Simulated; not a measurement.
Geometry relaxation, with input and output: Ta3H (part 1 of 2)

- system: Ta3H (slab, 4 atoms in the cell)
- method: DFT PBE, scalar-relativistic, plane waves, PAW, PAW set soft_1, no spin polarisation

The structure derives from an entry of the Crystallography Open Database. The input holds or restrains some coordinates. Figures and captions count atoms from 1; the log counts them from 0 in places.

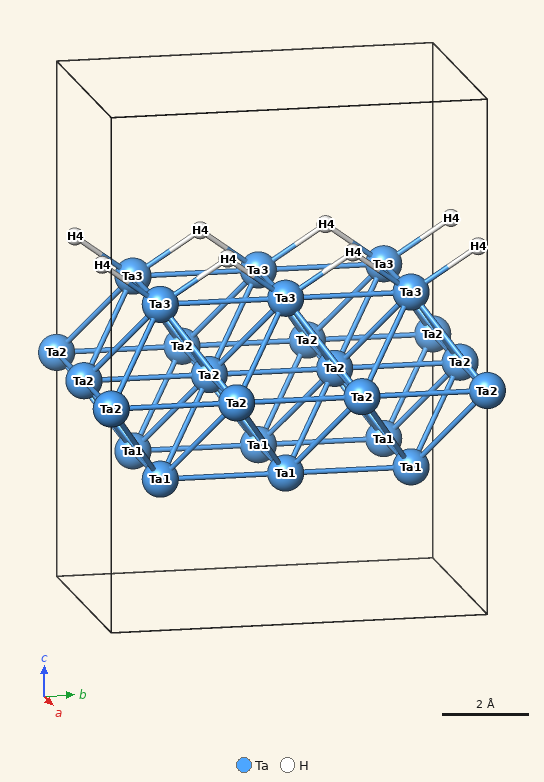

*The structure as given in the input (ball-and-stick view of the 2 × 3 repeat of the cell, with the vacuum cut short, seen slightly off an axis; atoms are numbered from 1 in the order of the input).*

## Input file
```yaml
crystal:
  lattice:
    - [2.9861803522, 0.0, 0.0]
    - [0.0, 2.9861803522, 0.0]
    - [0.0, 0.0, 19.6753827814]
  atoms:
    - { symbol: Ta, position: [0.5, 0.5, 0.2032997296] }
    - { symbol: Ta, position: [0.0, 0.0, 0.3094166864] }
    - { symbol: Ta, position: [0.5, 0.5, 0.4155132773] }
    - { symbol: H, position: [0.6666666667, 1.0, 0.4731407246] }
basis:
  ecutwfc: 420
kpoints:
  mp_grid: { grid: [9, 9, 1] }
hamiltonian:
  xc: pbe
  pseudopotentials: { kind: paw, paw: { folder: soft_1 } }
scf:
  occupations: { method: gaussian, width: 0.1 }
output:
  forces: true
  eigenvalues: true
relax:
  adjacent_minimum: "off"
  f_tol: 0.025
  max_steps: 16
  constraints: [{ sites: [0, 1, 2] }, { sites: [3], fix: xy }]
efield:
  axis: 3
  dipole_correction: true
  ramp_width: 0.04
```

Launch command:
```bash
dft run input.yaml --threads 1 --pin off --max-ram 3072MiB --backend cpu --events-out ev --progress --plain --runs-dir out
```

## What the program printed
```
Engine: dft, aarch64-unknown-linux-gnu
Pseudopotentials: kind: paw
Pseudopotential: Ta, paw, valence charge 13, recommended cutoff 420 eV (normal), [file]
Pseudopotential: H, paw, valence charge 1, recommended cutoff 420 eV (normal), [file]
Functional definition: PBE
  parameter kappa = 0.804
  parameter beta = 0.06672455060314922
  exchange = pbe_x(kappa = kappa, mu = beta*pi^2/3)
  correlation = pbe_c(beta = beta)
Crystal: 4 atoms, lattice volume = 175.451 Å³
Basis set: ecut = 420 eV, 3317 PW (Γ), exchange–correlation on 40×40×270 points (8 copies of the dense FFT grid, shifted against one another)
Bands: 24, of which v1, the nominal top of the filled ones, is band 20 counted from 1 (19 counted from 0)
Symmetry: 2 space group operations
Space group: Pm (ITA 6), of the structure as read, at distance tolerance 5.6e-5 Å
k-points: 25 of 81 (time reversal used)
Non-local potential: Ta, projectors of the file, l = 0: 3, l = 1: 2, l = 2: 2, l = 3: 1
Non-local potential: H, projectors of the file, l = 0: 2, l = 1: 1
PAW form: soft (Blöchl's): semilocal exchange-correlation on the pseudo side does not see the compensation charge
PAW one-centre angular grid: Ta, 590 points (default); XC on 64 Gauss nodes
PAW one-centre angular grid: H, 110 points (default); XC on 64 Gauss nodes
Initial density: superposition of atomic densities (neutral atoms: chi_scale 0, normalization atom)
Initial wavefunctions: pseudopotential atomic-orbital guess
Functional: x = pbe(κ = 0.804, μ = 0.2195149727645171), c = pbe(β = 0.06672455060314922)
SCF iter   1: F=—  HF=-29815.096470 eV  |F-HF|=—  |Δ(HF+E_count)|=         —  Δρ=4.48e-2  dr2=2.48e1  ethr=3.10e-3  p=0.000 e·Å  D=1.75e-6 V/Å  ΔV_dip=-0.00 eV  dr2_dipole=3.67e0  V_vac-E_F(+/−)=6.79/6.79 eV  ⟨swp⟩=7.7  Hψ=3062  notcnv=0
efield: sawtooth ramp at fractional position 0.8182 (placed from the atoms, in the widest stretch of the axis that holds none; the zero of the levels goes with the place), width 0.0400; the density the first Hamiltonian is built on has a dipole p = 0.000 e·Å; the dipole correction subtracts the counter field D = 1.75e-6 V/Å, which shifts the + side's vacuum level by -0.00 eV against the − side's; the planar-averaged density in the ramp window peaks in size at 4.3e-6 e/Å³
preconditioner: auto → LDOS  [metal: Δε(μ)=0.031 eV  Ē_g=4.094 eV  σ=0.100 eV  W_gap=0.17  n_scr=24 (ndim 8)  ℏωp=11.2 eV  f_vac=0.547  D(μ)=3.02/eV (n_scr^D=10)  β→1.0]
SCF iter   2: F=—  HF=-29813.942662 eV  |F-HF|=—  |Δ(HF+E_count)|=    1.15e0  Δρ=3.28e-2  dr2=2.55e1  ethr=3.10e-3  p=-0.103 e·Å  D=-1.07e-1 V/Å  ΔV_dip=2.10 eV  dr2_dipole=8.33e0  V_vac-E_F(+/−)=4.28/2.18 eV  ⟨swp⟩=4.1  Hψ=1642  notcnv=0  defer=1
SCF iter   3: F=—  HF=-29812.778036 eV  |F-HF|=—  |Δ(HF+E_count)|=    1.16e0  Δρ=6.96e-3  dr2=1.88e-1  ethr=3.10e-3  p=-0.004 e·Å  D=-3.68e-3 V/Å  ΔV_dip=0.07 eV  dr2_dipole=3.71e-4  V_vac-E_F(+/−)=4.95/4.88 eV  ⟨swp⟩=3.8  Hψ=1529  notcnv=0
SCF iter   4: F=—  HF=-29812.765801 eV  |F-HF|=—  |Δ(HF+E_count)|=   1.22e-2  Δρ=2.30e-3  dr2=2.43e-2  ethr=4.71e-4  p=-0.007 e·Å  D=-6.72e-3 V/Å  ΔV_dip=0.13 eV  dr2_dipole=4.43e-3  V_vac-E_F(+/−)=4.56/4.43 eV  ⟨swp⟩=2.3  Hψ=1107  notcnv=0
SCF iter   5: F=—  HF=-29812.761789 eV  |F-HF|=—  |Δ(HF+E_count)|=   4.01e-3  Δρ=5.93e-4  dr2=1.17e-3  ethr=6.07e-5  p=0.002 e·Å  D=2.15e-3 V/Å  ΔV_dip=-0.04 eV  dr2_dipole=3.62e-4  V_vac-E_F(+/−)=4.53/4.57 eV  ⟨swp⟩=2.4  Hψ=1003  notcnv=0
SCF iter   6: F=—  HF=-29812.761938 eV  |F-HF|=—  |Δ(HF+E_count)|=   1.49e-4  Δρ=1.83e-4  dr2=1.48e-4  ethr=2.93e-6  p=0.004 e·Å  D=4.05e-3 V/Å  ΔV_dip=-0.08 eV  dr2_dipole=5.60e-5  V_vac-E_F(+/−)=4.52/4.60 eV  ⟨swp⟩=2.8  Hψ=1133  notcnv=0
SCF iter   7: F=-29812.761957 eV  HF=-29812.761956 eV  |F-HF|=1.13e-6  |Δ(HF+E_count)|=   1.75e-5  Δρ=5.50e-5  dr2=6.25e-6  ethr=3.91e-8  p=0.005 e·Å  D=5.14e-3 V/Å  ΔV_dip=-0.10 eV  dr2_dipole=1.36e-7  V_vac-E_F(+/−)=4.51/4.61 eV  ⟨swp⟩=8.4  Hψ=3501  notcnv=0
SCF 1 converged in 7 iterations: F = -29812.761957 eV  dr2 = 6.25e-6
  greatest PAW one-centre occupation: 0.999 electrons in one spin orbital (limit 2), on the Ta atom at site 1 (counted from 0), in its partial waves of l = 0
relax step   1: F+E_penalty+E_count = -29812.76195707 eV  Δ(F+E_penalty+E_count) = +0.000e0 eV  max|allowed force component| = 1.737e-1 eV/Å  Δτ_max = 0.0000 Å  (7 SCF iters, dr2 threshold 1.56e-5 eV, accepted)
Initial density: handed on by an earlier stage of this run
Initial wavefunctions: those handed on with the density
iter 1 solved again at ethr=7.84e-5 eV; its pass at ethr=3.10e-3 eV (dr2=3.14e-2 eV) is discarded
SCF iter   1: F=—  HF=-29812.766820 eV  |F-HF|=—  |Δ(HF+E_count)|=         —  Δρ=2.83e-3  dr2=3.00e-2  ethr=7.84e-5  p=0.005 e·Å  D=5.14e-3 V/Å  ΔV_dip=-0.10 eV  dr2_dipole=3.59e-3  V_vac-E_F(+/−)=4.49/4.60 eV  ⟨swp⟩=1.4  Hψ=1944  notcnv=0
efield: sawtooth ramp at fractional position 0.8182 (handed on by an earlier solve), width 0.0400; the density the first Hamiltonian is built on has a dipole p = 0.005 e·Å; the dipole correction subtracts the counter field D = 5.14e-3 V/Å, which shifts the + side's vacuum level by -0.10 eV against the − side's; the planar-averaged density in the ramp window peaks in size at 6.6e-6 e/Å³
preconditioner: auto → LDOS  [metal: Δε(μ)=0.046 eV  Ē_g=3.495 eV  σ=0.100 eV  W_gap=0.25  n_scr=24 (ndim 8)  ℏωp=11.2 eV  f_vac=0.557  D(μ)=2.71/eV (n_scr^D=10)  β→1.0]
SCF iter   2: F=—  HF=-29812.763361 eV  |F-HF|=—  |Δ(HF+E_count)|=   3.46e-3  Δρ=5.86e-4  dr2=1.16e-3  ethr=7.51e-5  p=0.001 e·Å  D=8.82e-4 V/Å  ΔV_dip=-0.02 eV  dr2_dipole=2.75e-4  V_vac-E_F(+/−)=4.61/4.63 eV  ⟨swp⟩=2.0  Hψ=791  notcnv=0
SCF iter   3: F=—  HF=-29812.763584 eV  |F-HF|=—  |Δ(HF+E_count)|=   2.23e-4  Δρ=1.66e-4  dr2=1.59e-4  ethr=2.90e-6  p=0.001 e·Å  D=7.59e-4 V/Å  ΔV_dip=-0.01 eV  dr2_dipole=2.91e-5  V_vac-E_F(+/−)=4.60/4.61 eV  ⟨swp⟩=2.7  Hψ=857  notcnv=0
SCF iter   4: F=—  HF=-29812.763583 eV  |F-HF|=—  |Δ(HF+E_count)|=   6.40e-7  Δρ=4.19e-5  dr2=7.06e-6  ethr=3.99e-7  p=0.001 e·Å  D=8.07e-4 V/Å  ΔV_dip=-0.02 eV  dr2_dipole=1.90e-7  V_vac-E_F(+/−)=4.60/4.62 eV  ⟨swp⟩=2.0  Hψ=798  notcnv=0
SCF iter   5: F=—  HF=-29812.763583 eV  |F-HF|=—  |Δ(HF+E_count)|=   8.74e-8  Δρ=2.02e-5  dr2=4.22e-6  ethr=4.71e-9  p=0.001 e·Å  D=5.62e-4 V/Å  ΔV_dip=-0.01 eV  dr2_dipole=8.62e-7  V_vac-E_F(+/−)=4.61/4.62 eV  ⟨swp⟩=9.7  Hψ=3242  notcnv=0
SCF iter   6: F=-29812.763583 eV  HF=-29812.763583 eV  |F-HF|=2.21e-8  |Δ(HF+E_count)|=   2.43e-7  Δρ=5.12e-6  dr2=1.00e-7  ethr=4.71e-9  p=0.001 e·Å  D=6.00e-4 V/Å  ΔV_dip=-0.01 eV  dr2_dipole=4.93e-9  V_vac-E_F(+/−)=4.61/4.62 eV  ⟨swp⟩=3.4  Hψ=2335  notcnv=0
SCF 2 converged in 6 iterations: F = -29812.763583 eV  dr2 = 1.00e-7
relax step   2: F+E_penalty+E_count = -29812.76358305 eV  Δ(F+E_penalty+E_count) = -1.626e-3 eV  max|allowed force component| = 1.288e-1 eV/Å  Δτ_max = 0.0745 Å  (6 SCF iters, dr2 threshold 1.88e-6 eV, accepted)
SCF iter   1: F=—  HF=-29812.766317 eV  |F-HF|=—  |Δ(HF+E_count)|=         —  Δρ=1.29e-3  dr2=6.15e-3  ethr=1.62e-4  p=0.001 e·Å  D=6.01e-4 V/Å  ΔV_dip=-0.01 eV  dr2_dipole=7.18e-4  V_vac-E_F(+/−)=4.61/4.62 eV  ⟨swp⟩=2.0  Hψ=1274  notcnv=0
efield: sawtooth ramp at fractional position 0.8182 (handed on by an earlier solve), width 0.0400; the density the first Hamiltonian is built on has a dipole p = 0.001 e·Å; the dipole correction subtracts the counter field D = 6.01e-4 V/Å, which shifts the + side's vacuum level by -0.01 eV against the − side's; the planar-averaged density in the ramp window peaks in size at 6.9e-6 e/Å³
preconditioner: auto → LDOS  [metal: Δε(μ)=0.062 eV  Ē_g=3.509 eV  σ=0.100 eV  W_gap=0.34  n_scr=24 (ndim 8)  ℏωp=11.2 eV  f_vac=0.558  D(μ)=2.76/eV (n_scr^D=10)  β→1.0]
SCF iter   2: F=—  HF=-29812.765541 eV  |F-HF|=—  |Δ(HF+E_count)|=   7.76e-4  Δρ=2.67e-4  dr2=1.95e-4  ethr=1.54e-5  p=0.003 e·Å  D=2.83e-3 V/Å  ΔV_dip=-0.06 eV  dr2_dipole=3.75e-5  V_vac-E_F(+/−)=4.56/4.61 eV  ⟨swp⟩=2.0  Hψ=969  notcnv=0
SCF iter   3: F=—  HF=-29812.765639 eV  |F-HF|=—  |Δ(HF+E_count)|=   9.79e-5  Δρ=6.92e-5  dr2=1.81e-5  ethr=4.86e-7  p=0.003 e·Å  D=2.82e-3 V/Å  ΔV_dip=-0.06 eV  dr2_dipole=2.06e-6  V_vac-E_F(+/−)=4.56/4.62 eV  ⟨swp⟩=3.1  Hψ=1048  notcnv=0
SCF iter   4: F=—  HF=-29812.765639 eV  |F-HF|=—  |Δ(HF+E_count)|=   5.79e-7  Δρ=1.80e-5  dr2=1.14e-6  ethr=4.52e-8  p=0.003 e·Å  D=2.84e-3 V/Å  ΔV_dip=-0.06 eV  dr2_dipole=2.60e-8  V_vac-E_F(+/−)=4.56/4.62 eV  ⟨swp⟩=2.6  Hψ=985  notcnv=0
SCF iter   5: F=-29812.765639 eV  HF=-29812.765639 eV  |F-HF|=1.78e-7  |Δ(HF+E_count)|=   2.77e-7  Δρ=7.23e-6  dr2=2.63e-7  ethr=2.59e-9  p=0.003 e·Å  D=2.94e-3 V/Å  ΔV_dip=-0.06 eV  dr2_dipole=3.23e-8  V_vac-E_F(+/−)=4.56/4.62 eV  ⟨swp⟩=7.7  Hψ=2818  notcnv=0
SCF 3 converged in 5 iterations: F = -29812.765639 eV  dr2 = 2.63e-7
relax step   3: F+E_penalty+E_count = -29812.76563920 eV  Δ(F+E_penalty+E_count) = -2.056e-3 eV  max|allowed force component| = 1.054e-2 eV/Å  Δτ_max = 0.0346 Å  (5 SCF iters, dr2 threshold 1.04e-6 eV, accepted)
iter 1 solved again at ethr=6.61e-10 eV; its pass at ethr=3.10e-3 eV (dr2=2.64e-7 eV) is discarded
SCF iter   1: F=—  HF=-29812.765584 eV  |F-HF|=—  |Δ(HF+E_count)|=         —  Δρ=7.25e-6  dr2=2.64e-7  ethr=6.61e-10  p=0.003 e·Å  D=2.94e-3 V/Å  ΔV_dip=-0.06 eV  dr2_dipole=3.29e-8  V_vac-E_F(+/−)=4.56/4.62 eV  ⟨swp⟩=1.0  Hψ=1800  notcnv=0
efield: sawtooth ramp at fractional position 0.8182 (handed on by an earlier solve), width 0.0400; the density the first Hamiltonian is built on has a dipole p = 0.003 e·Å; the dipole correction subtracts the counter field D = 2.94e-3 V/Å, which shifts the + side's vacuum level by -0.06 eV against the − side's; the planar-averaged density in the ramp window peaks in size at 6.9e-6 e/Å³
preconditioner: auto → LDOS  [metal: Δε(μ)=0.061 eV  Ē_g=3.507 eV  σ=0.100 eV  W_gap=0.33  n_scr=24 (ndim 8)  ℏωp=11.2 eV  f_vac=0.558  D(μ)=2.74/eV (n_scr^D=10)  β→1.0]
SCF iter   2: F=—  HF=-29812.765639 eV  |F-HF|=—  |Δ(HF+E_count)|=   5.54e-5  Δρ=6.23e-6  dr2=3.57e-7  ethr=6.61e-10  p=0.003 e·Å  D=2.91e-3 V/Å  ΔV_dip=-0.06 eV  dr2_dipole=8.71e-8  V_vac-E_F(+/−)=4.56/4.62 eV  ⟨swp⟩=2.0  Hψ=1028  notcnv=0
SCF iter   3: F=-29812.765639 eV  HF=-29812.765639 eV  |F-HF|=3.68e-9  |Δ(HF+E_count)|=   6.60e-9  Δρ=9.15e-7  dr2=7.07e-9  ethr=2.50e-10  p=0.003 e·Å  D=2.94e-3 V/Å  ΔV_dip=-0.06 eV  dr2_dipole=2.17e-10  V_vac-E_F(+/−)=4.56/4.62 eV  ⟨swp⟩=3.6  Hψ=2459  notcnv=0
SCF 4 converged in 3 iterations: F = -29812.765639 eV  dr2 = 7.07e-9
relax step   4: F+E_penalty+E_count = -29812.76563940 eV  Δ(F+E_penalty+E_count) = -2.031e-7 eV  max|allowed force component| = 1.057e-2 eV/Å  Δτ_max = 0.0000 Å  (3 SCF iters, accepted)
```

Time and hardware: the PBE relaxation behind this (4 atoms in its input) took 67 s on one thread of Arm Neoverse N1, with a peak memory of 0.38 GiB. The host was shared with other jobs. The program was a development build.
